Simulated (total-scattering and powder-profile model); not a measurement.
# Peak widths in the powder pattern of MoS₂: size and strain

MoS₂ (space group R3m, No. 160); a = 3.160 Å and c = 18.450 Å. The lines were simulated for Mo Kα₁ and Kα₂ radiation with everything equal but the crystallites: large ones, ones of 30 nm and 8 nm, and ones with a microstrain of 0.2 %. The left panel shows the shape that the simulation gives one line, without its neighbours; the right one shows the widths of all lines. All widths are those of the Kα₁ line alone; the Kα₂ line beside it widens the peak that is measured.

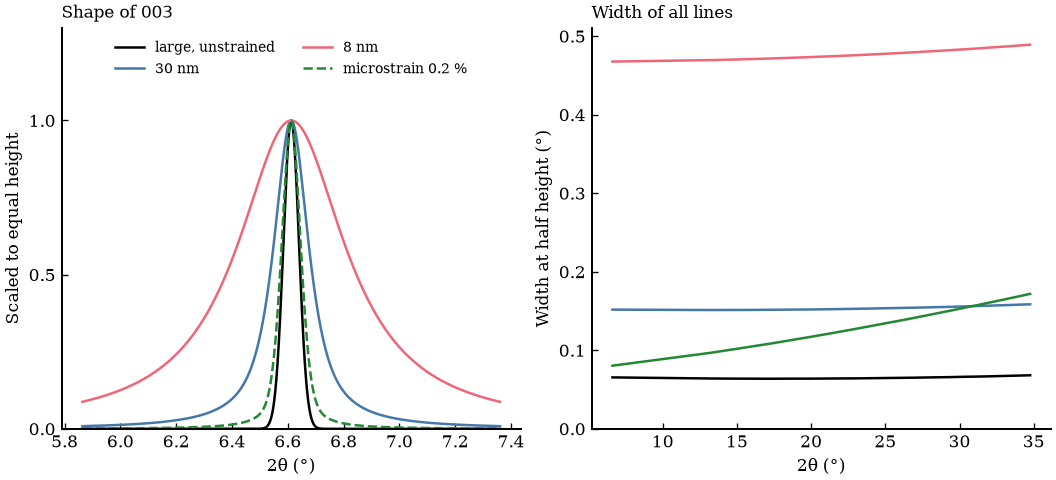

(003) at 6.6° is 0.066° wide for large, unstrained crystallites, which is the instrument's share, and 0.468° for crystallites of 8 nm. Scherrer's formula D = 0.9λ/(β cos θ), with the difference of 0.402° as β, gives 9.1 nm against the 8 nm put in; the two widths don't simply add, since the instrument's part is Gaussian and that of the size Lorentzian. Microstrain, a spread of the lattice constants, broadens lines by 4ε tan θ and so acts most at high angles (0.080° to 0.172° wide over this range at 0.2 %), while the size broadens them by 1/cos θ, nearly evenly at low angles. That difference tells the two apart.
